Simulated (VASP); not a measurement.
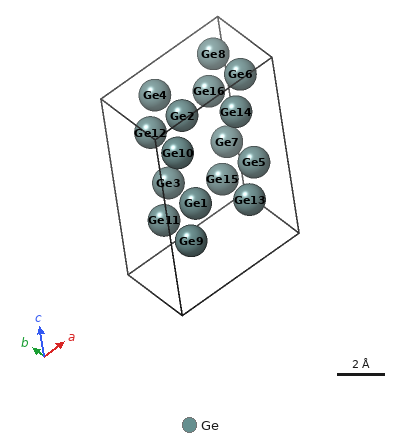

Figure 1. The structure as given in the input (spheres-only view of the cell of the calculation, seen slightly off an axis; atoms are numbered from 1 in the order of the input). An atom can appear more than once, as a periodic image.

## Single-point calculation, with input and output: Ge (part 1 of 2)

- system: Ge (Fd-3m, 16 atoms in the cell)
- method: Kohn-Sham DFT of a periodic cell, PBEsol, VASP PAW PBE potentials, recommended, no spin polarisation (VASP 6.6.1)

The structure derives from an entry of the Crystallography Open Database. It belongs to a series of runs on one base structure; here: grid = ENCUT=400 dk=0.45 cell=2x2x2 ISMEAR=0 SIGMA=0.05 LREAL=Auto EDIFF=1e-06.

**OSZICAR**
```
N       E                     dE             d eps       ncg     rms          rms(c)
DAV:   1     0.333851221786E+04    0.33385E+04   -0.85358E+04  1112   0.456E+03
DAV:   2     0.699057022578E+03   -0.26395E+04   -0.25858E+04   960   0.118E+03
DAV:   3     0.251080548238E+02   -0.67395E+03   -0.65931E+03   984   0.305E+02
DAV:   4    -0.740320451299E+02   -0.99140E+02   -0.95391E+02  1056   0.112E+02
DAV:   5    -0.796476889339E+02   -0.56156E+01   -0.55385E+01  1056   0.285E+01    0.964E+00
RMM:   6    -0.789365279037E+02    0.71116E+00   -0.18833E+00  1126   0.547E+00    0.547E+00
RMM:   7    -0.785758440392E+02    0.36068E+00   -0.11698E+00  1155   0.410E+00    0.497E-01
RMM:   8    -0.786095570355E+02   -0.33713E-01   -0.30406E-01  1185   0.201E+00    0.382E-01
RMM:   9    -0.786173140868E+02   -0.77571E-02   -0.66328E-02  1464   0.892E-01    0.378E-01
RMM:  10    -0.786185174848E+02   -0.12034E-02   -0.78944E-03  1330   0.243E-01    0.135E-01
[... 89 further cycles ...]
RMM: 100    -0.786207681968E+02   -0.19671E-05   -0.19980E-05   143   0.170E-03    0.612E-04
RMM: 101    -0.786207699118E+02   -0.17150E-05   -0.18209E-05   115   0.128E-03    0.484E-04
RMM: 102    -0.786207716437E+02   -0.17319E-05   -0.17522E-05   134   0.117E-03    0.493E-04
RMM: 103    -0.786207731786E+02   -0.15349E-05   -0.15715E-05   110   0.106E-03    0.468E-04
RMM: 104    -0.786207746460E+02   -0.14674E-05   -0.15289E-05   116   0.136E-03    0.417E-04
RMM: 105    -0.786207759716E+02   -0.13256E-05   -0.13806E-05   148   0.141E-03    0.381E-04
RMM: 106    -0.786207770508E+02   -0.10792E-05   -0.13251E-05   313   0.156E-03    0.289E-04
RMM: 107    -0.786207781410E+02   -0.10902E-05   -0.11488E-05   233   0.102E-03    0.311E-04
RMM: 108    -0.786207792321E+02   -0.10912E-05   -0.11262E-05   131   0.111E-03    0.322E-04
RMM: 109    -0.786207801693E+02   -0.93715E-06   -0.96892E-06   114   0.103E-03
   1 F= -.78620780E+02 E0= -.78619084E+02  d E =-.339209E-02
```

**Parts of OUTCAR**
```
SYSTEM = Ge
   PREC = Accurate
   ENCUT = 400
   EDIFF = 1E-6
   ISMEAR = 0
   LREAL = Auto
   LASPH = .TRUE.
   NELM = 120
   ISIF = 2
   GGA = PS

 Found      4 irreducible k-points:

 Following reciprocal coordinates:
            Coordinates               Weight
  0.000000  0.000000  0.000000      1.000000
  0.333333  0.000000  0.000000      8.000000
  0.333333  0.333333  0.000000      6.000000
 -0.333333  0.333333  0.000000     12.000000
   k-points           NKPTS =      4   k-points in BZ     NKDIM =      4   number of bands    NBANDS=    120
   number of dos      NEDOS =    301   number of ions     NIONS =     16
   total plane-waves  NPLWV = 157464
   dimension x,y,z NGX =    54 NGY =   54 NGZ =   54
   dimension x,y,z NGXF=   108 NGYF=  108 NGZF=  108
   ions per type =              16
   NGX,Y,Z   is equivalent  to a cutoff of  11.22, 11.22, 11.22 a.u.
   NGXF,Y,Z  is equivalent  to a cutoff of  22.44, 22.44, 22.44 a.u.
 SYSTEM =  Ge
   PREC   = accura    normal or accurate (medium, high low for compatibility)
   ISTART =      0    job   : 0-new  1-cont  2-samecut
   ICHARG =      2    charge: 1-file 2-atom 10-const
   ISPIN  =      1    spin polarized calculation?
   LNONCOLLINEAR =      F non collinear calculations
   LSORBIT =      F    spin-orbit coupling
   LASPH  =      T    aspherical Exc in radial PAW
   ENCUT  =  400.0 eV  29.40 Ry    5.42 a.u.  13.05 13.05 13.05*2*pi/ulx,y,z
   NELM   =    120;   NELMIN=  2; NELMDL= -5     # of ELM steps
   EDIFF  = 0.1E-05   stopping-criterion for ELM
   LREAL  =      T    real-space projection
   EDIFFG = 0.1E-04   stopping-criterion for IOM
   NSW    =      0    number of steps for IOM
   IBRION =     -1    ionic relax: 0-MD 1-quasi-New 2-CG
   NFREE  =      0    steps in history (QN), initial steepest desc. (CG)
   ISIF   =      2    stress and relaxation
   ISYM   =      2    0-nonsym 1-usesym 2-fastsym
   POTIM  = 0.5000    time-step for ionic-motion
   TEBEG  =    0.0;   TEEND  =   0.0 temperature during run
   PSTRESS=    0.0 pullay stress
   NELECT =     224.0000    total number of electrons
   NUPDOWN=      -1.0000    fix difference up-down
   EMIN   =  10.00;   EMAX   =-10.00  energy-range for DOS
   EFERMI =   0.00;   METHOD = LEGACY
   ISMEAR =     0;   SIGMA  =   0.05  broadening in eV -4-tet -1-fermi 0-gaus
   EFERMI_NEDOS =   21; number of points for ismear=-14 and -15
   IALGO  =     68    algorithm
   IMIX   =      4    mixing-type and parameters
     AMIX     =   0.40;   BMIX     =  1.00
     AMIX_MAG =   1.60;   BMIX_MAG =  1.00
  volume/ion in A,a.u.               =      22.64       152.78
  Fermi-wavevector in a.u.,A,eV,Ry     =   1.394756  2.635708 26.468033  1.945346
  Thomas-Fermi vector in A             =   2.518275
   LORBIT       =      0    0 simple, 1 ext, 2 COOP (PROOUT), +10 PAW based schemes
   GGA     = PS    functional components
   LHFCALC =     F    Hartree Fock is set to
   AEXX    =    0.0000 exact exchange contribution
   IVDW    =     0    specifies the selected vdW correction
   LEPSILON=     F    determine dielectric tensor
   LRPA    =     F    only Hartree local field effects (RPA)
 non-spin polarized calculation
 RMM-DIIS sequential band-by-band and
 Gauss-broadening in eV      SIGMA  =   0.05
  energy-cutoff  :      400.00
  volume of cell :      362.22
 maximum number of plane-waves:      6615
 NGX is ok and might be reduce to    54
   NGX = 27   NGY = 27   NGZ = 27

 number of electron     223.9999887 magnetization

 Free energy of the ion-electron system (eV)
  ---------------------------------------------------
  ext. energy  EPLUGINS =         0.00000000
  ---------------------------------------------------
  free energy    TOTEN  =       -78.62078017 eV

  energy without entropy =      -78.61738808  energy(sigma->0) =      -78.61908412

 E-fermi :   4.8964     XC(G=0): -10.1224     alpha+bet :-10.4155

 val. band max:        4.8817127757   @ k =   0.0000   0.0000   0.0000
 cond. band min:       4.9914250972   @ k =   0.0000   0.0000   0.0000
 fundamental gap:      0.1097123215
 Fermi energy:         4.8964168123

 k-point     1 :       0.0000    0.0000    0.0000
  band No.  band energies     occupation
      1     -19.9170      2.00000
      2     -19.9170      2.00000
      3     -19.9170      2.00000
      4     -19.9170      2.00000
      5     -19.9170      2.00000
      6     -19.9170      2.00000
      7     -19.9079      2.00000
      8     -19.9079      2.00000
      9     -19.9079      2.00000
     10     -19.9079      2.00000
     11     -19.9079      2.00000
     12     -19.9079      2.00000
     13     -19.9079      2.00000
     14     -19.9079      2.00000
     15     -19.8834      2.00000
     16     -19.8834      2.00000
     17     -19.8834      2.00000
     18     -19.8657      2.00000
     19     -19.8657      2.00000
     20     -19.8657      2.00000
     21     -19.8657      2.00000
     22     -19.8475      2.00000
     23     -19.8475      2.00000
     24     -19.8317      2.00000
     25     -19.8317      2.00000
     26     -19.8317      2.00000
     27     -19.8317      2.00000
     28     -19.8317      2.00000
     29     -19.8317      2.00000
     30     -19.8050      2.00000
     31     -19.8050      2.00000
     32     -19.8050      2.00000
     33     -19.8050      2.00000
     34     -19.8050      2.00000
     35     -19.8050      2.00000
     36     -19.8050      2.00000
     37     -19.8050      2.00000
     38     -19.7312      2.00000
     39     -19.7312      2.00000
     40     -19.7312      2.00000
     41     -19.7312      2.00000
     42     -19.7312      2.00000
     43     -19.7312      2.00000
     44     -19.6738      2.00000
     45     -19.6738      2.00000
     46     -19.6738      2.00000
     47     -19.6738      2.00000
     48     -19.6738      2.00000
     49     -19.6738      2.00000
     50     -19.6697      2.00000
     51     -19.6697      2.00000
     52     -19.6697      2.00000
     53     -19.6697      2.00000
     54     -19.6697      2.00000
     55     -19.6697      2.00000
     56     -19.6697      2.00000
     57     -19.6697      2.00000
     58     -19.6560      2.00000
     59     -19.6560      2.00000
     60     -19.6560      2.00000
     61     -19.6560      2.00000
     62     -19.6356      2.00000
     63     -19.6356      2.00000
     64     -19.6356      2.00000
     65     -19.6216      2.00000
     66     -19.6216      2.00000
     67     -19.5940      2.00000
     68     -19.5940      2.00000
     69     -19.5940      2.00000
     70     -19.5940      2.00000
     71     -19.5940      2.00000
     72     -19.5940      2.00000
     73     -19.5940      2.00000
     74     -19.5940      2.00000
     75     -19.5799      2.00000
     76     -19.5799      2.00000
     77     -19.5799      2.00000
     78     -19.5799      2.00000
     79     -19.5799      2.00000
     80     -19.5799      2.00000
     81      -7.9275      2.00000
     82      -5.8286      2.00000
     83      -5.8286      2.00000
     84      -5.8286      2.00000
     85      -5.8286      2.00000
     86      -4.0318      2.00000
     87      -4.0318      2.00000
     88      -4.0318      2.00000
     89      -4.0318      2.00000
     90      -4.0318      2.00000
     91      -4.0318      2.00000
     92      -2.7580      2.00000
     93      -2.7580      2.00000
     94      -2.7580      2.00000
     95      -2.7580      2.00000
     96       1.7806      2.00000
     97       1.7806      2.00000
     98       1.7806      2.00000
     99       1.7806      2.00000
    100       1.7806      2.00000
    101       1.7806      2.00000
    102       3.4607      2.00000
    103       3.4607      2.00000
    104       3.4607      2.00000
    105       3.4607      2.00000
    106       3.4607      2.00000
    107       3.4607      2.00000
    108       3.4607      2.00000
    109       3.4607      2.00000
    110       4.8679      1.58073
    111       4.8704      1.53761
    112       4.8704      1.53755
    113       4.8817      1.32251
    114       4.9914      0.00720
    115       4.9914      0.00720
    116       4.9914      0.00720
    117       5.4824      0.00000
    118       5.5329      0.00000
    119       5.5329      0.00000
    120       5.5329      0.00000

 k-point     2 :       0.3333    0.0000    0.0000
  band No.  band energies     occupation
      1     -19.9270      2.00000
      2     -19.9270      2.00000
      3     -19.9270      2.00000
      4     -19.9245      2.00000
      5     -19.9245      2.00000
      6     -19.9245      2.00000
      7     -19.9157      2.00000
      8     -19.9157      2.00000
      9     -19.9157      2.00000
     10     -19.9113      2.00000
     11     -19.9113      2.00000
     12     -19.9113      2.00000
     13     -19.9055      2.00000
     14     -19.9055      2.00000
     15     -19.8953      2.00000
     16     -19.8953      2.00000
     17     -19.8791      2.00000
     18     -19.8701      2.00000
     19     -19.8491      2.00000
     20     -19.8491      2.00000
     21     -19.8491      2.00000
     22     -19.8447      2.00000
     23     -19.8447      2.00000
     24     -19.8447      2.00000
     25     -19.8295      2.00000
     26     -19.8295      2.00000
     27     -19.8103      2.00000
     28     -19.8103      2.00000
     29     -19.7914      2.00000
     30     -19.7914      2.00000
     31     -19.7914      2.00000
     32     -19.7831      2.00000
     33     -19.7831      2.00000
     34     -19.7831      2.00000
     35     -19.7797      2.00000
     36     -19.7797      2.00000
     37     -19.7797      2.00000
     38     -19.7621      2.00000
     39     -19.7621      2.00000
     40     -19.7621      2.00000
     41     -19.7224      2.00000
     42     -19.7224      2.00000
     43     -19.7224      2.00000
     44     -19.7065      2.00000
     45     -19.7065      2.00000
     46     -19.7065      2.00000
     47     -19.7033      2.00000
     48     -19.7033      2.00000
     49     -19.7033      2.00000
     50     -19.6799      2.00000
     51     -19.6799      2.00000
     52     -19.6799      2.00000
     53     -19.6664      2.00000
     54     -19.6664      2.00000
     55     -19.6605      2.00000
     56     -19.6605      2.00000
     57     -19.6605      2.00000
     58     -19.6591      2.00000
     59     -19.6591      2.00000
     60     -19.6591      2.00000
     61     -19.6522      2.00000
     62     -19.6522      2.00000
     63     -19.6505      2.00000
     64     -19.6403      2.00000
     65     -19.6074      2.00000
     66     -19.6074      2.00000
     67     -19.5969      2.00000
     68     -19.5969      2.00000
     69     -19.5896      2.00000
     70     -19.5896      2.00000
     71     -19.5896      2.00000
     72     -19.5828      2.00000
     73     -19.5828      2.00000
     74     -19.5828      2.00000
     75     -19.5769      2.00000
     76     -19.5769      2.00000
     77     -19.5769      2.00000
     78     -19.5725      2.00000
     79     -19.5725      2.00000
     80     -19.5725      2.00000
     81      -7.5902      2.00000
     82      -6.6545      2.00000
     83      -5.6544      2.00000
     84      -5.6544      2.00000
     85      -5.6544      2.00000
     86      -5.0694      2.00000
     87      -5.0694      2.00000
     88      -5.0694      2.00000
     89      -2.8353      2.00000
     90      -2.8353      2.00000
     91      -2.8353      2.00000
     92      -2.5538      2.00000
     93      -2.5538      2.00000
     94      -2.5538      2.00000
     95      -1.2415      2.00000
     96       1.0996      2.00000
     97       1.0996      2.00000
     98       1.0996      2.00000
     99       1.6850      2.00000
    100       1.7241      2.00000
    101       1.7241      2.00000
    102       1.7241      2.00000
    103       2.0937      2.00000
    104       2.0937      2.00000
    105       2.0937      2.00000
    106       2.8924      2.00000
    107       2.8924      2.00000
    108       2.8924      2.00000
    109       3.6988      2.00000
    110       3.6988      2.00000
    111       4.3451      2.00000
    112       4.3451      2.00000
    113       5.2208      0.00000
    114       5.7843      0.00000
    115       5.8345      0.00000
    116       5.8345      0.00000
    117       5.8345      0.00000
    118       6.4306      0.00000
    119       6.4306      0.00000
    120       7.4725      0.00000
```

The command was `mpirun -np 1 vasp_std > vasp.out`.
